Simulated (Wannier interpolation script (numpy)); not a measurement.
# The intrinsic spin Hall effect of YHg

YHg (space group Pm3̄m, No. 221), a = 3.680 Å. The run is a PBE calculation with spin–orbit coupling in the unnamed code; Wannier functions (4 × 4 × 4 k-points) carry it to the 84 × 84 × 84 points of the sum, with Fermi occupations at 100 K. In σ^z_xy the upper letter is the direction of the spin, the lower ones those of current and field. The unit, (ħ/e) S/cm, gives half the numbers of ħ/2e. In this cubic crystal one number holds for every such set of perpendicular axes, up to the sign.

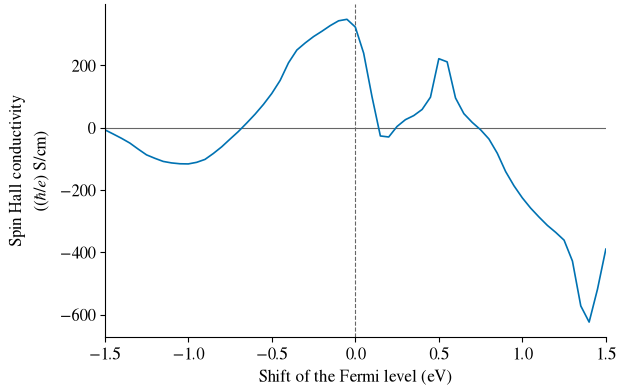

The spin Hall conductivity of the neutral crystal, at zero shift, is 323 (ħ/e) S/cm. A shift by up to 0.1 eV either way takes it anywhere between 100 and 348 (ħ/e) S/cm. The curve lies farthest from zero at +1.40 eV, with −624 (ħ/e) S/cm. Other potentials or Wannier functions can move such values by a tenth or more. Small kinks in the curve can come from the finite mesh. Shifting the Fermi level leaves the bands as they are, which real doping does only roughly. The sum holds the intrinsic contribution only, without scattering. Whether YHg has this structure at room temperature isn't tested here.

The run (Wannier interpolation script, sums over meshes up to 84×84×84, PBE, spin-orbit, YHg, 2 atoms, k-mesh 4×4×4, cutoff 420 eV) took 48 s on 4 threads of Intel Xeon Platinum 8488C (Sapphire Rapids), shared host. The earlier runs whose files it reads are not counted.
